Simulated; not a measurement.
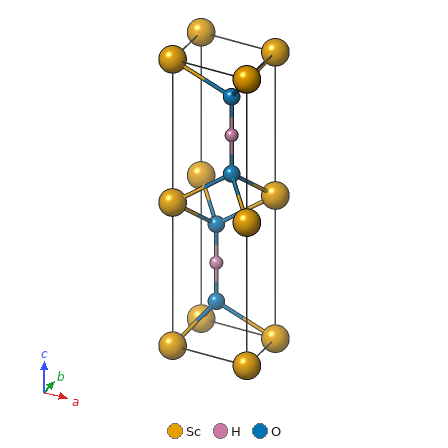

System: ScHO₂, space group P6_3/mmc (No. 194). The picture shows the cell.

Structure:
```yaml
crystal:
  lattice:
    - [3.20108, 0.00000, 0.00000]
    - [-1.60054, 2.77221, 0.00000]
    - [0.00000, 0.00000, 8.95843]
  atoms:
    - { symbol: Sc, position: [0.00000, 0.00000, 0.50000] }
    - { symbol: Sc, position: [0.00000, 0.00000, 0.00000] }
    - { symbol: H, position: [0.66667, 0.33333, 0.75000] }
    - { symbol: H, position: [0.33333, 0.66667, 0.25000] }
    - { symbol: O, position: [0.66667, 0.33333, 0.61540] }
    - { symbol: O, position: [0.66667, 0.33333, 0.88460] }
    - { symbol: O, position: [0.33333, 0.66667, 0.11540] }
    - { symbol: O, position: [0.33333, 0.66667, 0.38460] }
```

Method: Born effective charges by linear response at the zone centre, in units of the proton charge, Cartesian axes of the given cell; DFT, r2SCAN, plane waves, PAW. Level: r2SCAN, no spin polarisation.

periodic directions 3; potentials PAW; wave cutoff 500 eV; k mesh 9×9×2.

Describe the result: the mean Born effective charge of each atom. The cases: Sc 1; Sc 2; H 1; H 2; O 1; O 2; O 3; O 4.

Sc 1 and Sc 2 share the largest size, 3.66 e, and the charges add up to 0.00 e. H 1 and H 2 are equally anisotropic; for H 1: its diagonal components run from 0.23 to 3.24 e.

| atom | mean Born effective charge (e) | Born charge xx (e) | Born charge zz (e) |
| --- | --- | --- | --- |
| Sc 1 | 3.66 | 4.159 | 2.653 |
| Sc 2 | 3.66 | 4.159 | 2.653 |
| H 1 | 1.23 | 0.226 | 3.237 |
| H 2 | 1.23 | 0.226 | 3.237 |
| O 1 | −2.44 | −2.192 | −2.945 |
| O 2 | −2.44 | −2.192 | −2.945 |
| O 3 | −2.44 | −2.192 | −2.945 |
| O 4 | −2.44 | −2.192 | −2.945 |

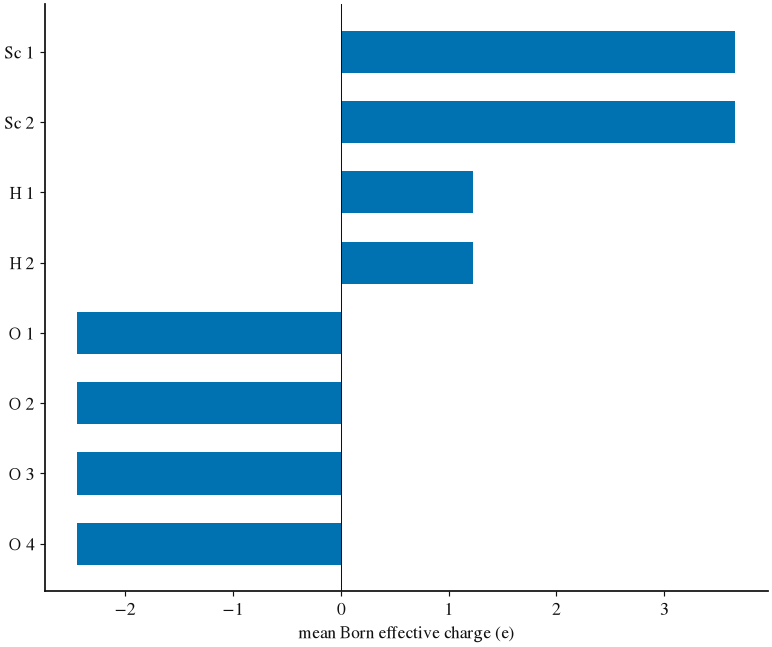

The run behind this (8 atoms in its input) needed 2.5 min of wall time on 4 threads of Arm Neoverse N1, with a peak memory of 1.4 GiB. The command was `dft run input.yaml --threads 4 --pin off --max-ram 5529MiB --backend cpu --events-out ev --progress --plain --runs-dir out`. The host was shared, and the program was a development build.
